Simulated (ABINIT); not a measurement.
# Bands of Li₃BrO along high-symmetry lines

Li₃BrO (space group Pm3̄m, No. 221); a = 3.949 Å. These bands were computed with LDA in ABINIT (a plane-wave cutoff of 980 eV). Dots are the computed points. Zero is the top of the valence band.

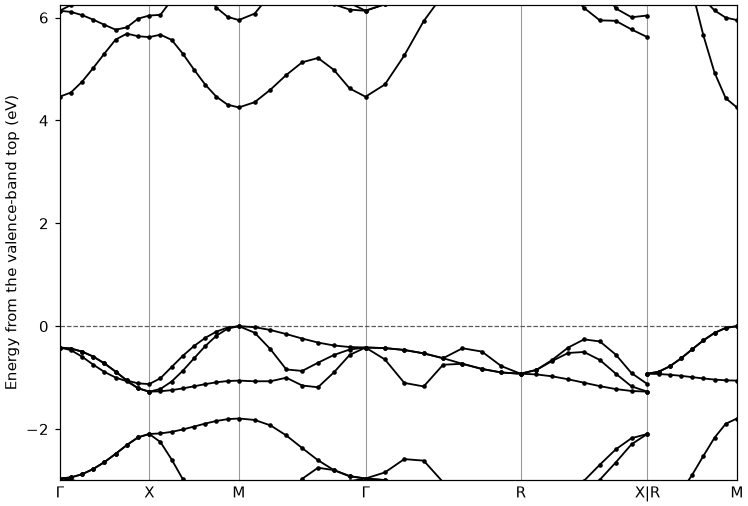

## Exercises

1. Where on the path is the highest filled state?
2. Where does the lowest empty state lie?
3. Is the gap on this path direct, and how large is it?

## Answers

1. At M.
2. At M.
3. Direct, 4.25 eV.

Gaps from LDA tend to fall short of measured ones, often by a third or more. The run leaves out spin–orbit coupling, which splits some of these bands by up to a few tenths of an eV. The structure is taken as given: this run doesn't tell whether it is the form that the compound takes at room conditions.

Measured cost of this study's runs, whether or not they are used above (ABINIT, LDA, Li3BrO, 5 atoms, cutoff 36 Ha), all on 1 thread of Arm Neoverse V2, shared host:

| run | k-mesh | wall time |
| --- | --- | --- |
| SCF | 6×6×6 | 36 s |
| bands | – | 43 s |

Each time is that of one step. Some steps read the files of earlier runs, which need not all be listed here.
